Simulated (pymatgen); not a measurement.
# Reading strain from powder lines: LiCd

LiCd, cubic, space group Fd3̄m (No. 227), a = 6.665 Å (computed by DFT). Kinematic patterns for Fe Kα radiation (1.9373 Å), computed for this cell and for copies with all axes scaled by +0.5 % and +2.0 %.

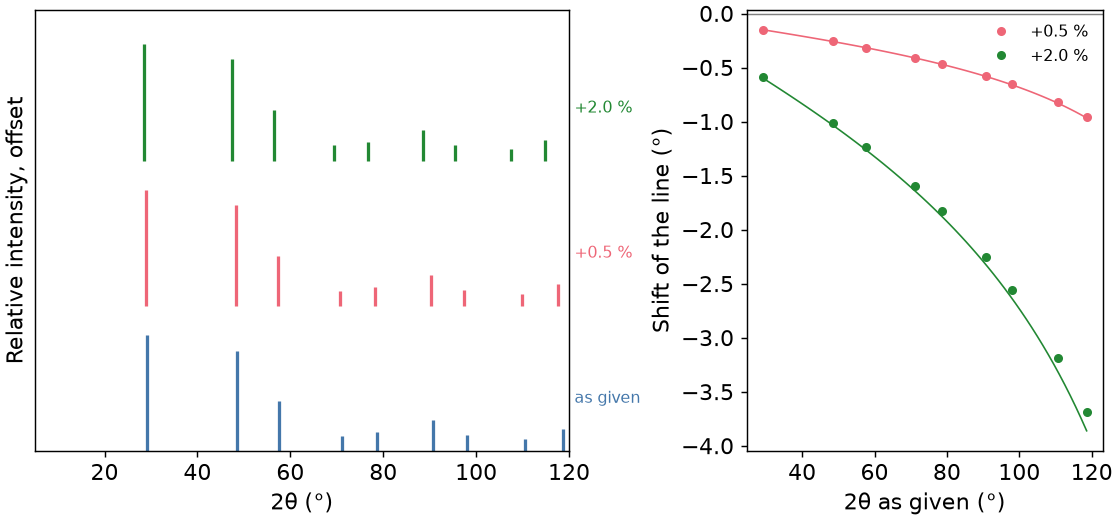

When every axis grows by 2.0 %, (111) at 29.16° moves by −0.58° and (531) at 118.60° by −3.69°. Differentiating Bragg's law gives Δ(2θ) = −2 tan θ · Δd/d (the curves on the right), so the same strain shifts lines at high angles most. That's why lattice constants are best taken from them. Whether LiCd takes this structure at room conditions isn't tested here.

What the underlying runs cost (pymatgen, X-ray powder pattern, LiCd): 3 runs, 1.4 s each, on 1 thread of Arm Neoverse V1, shared host.
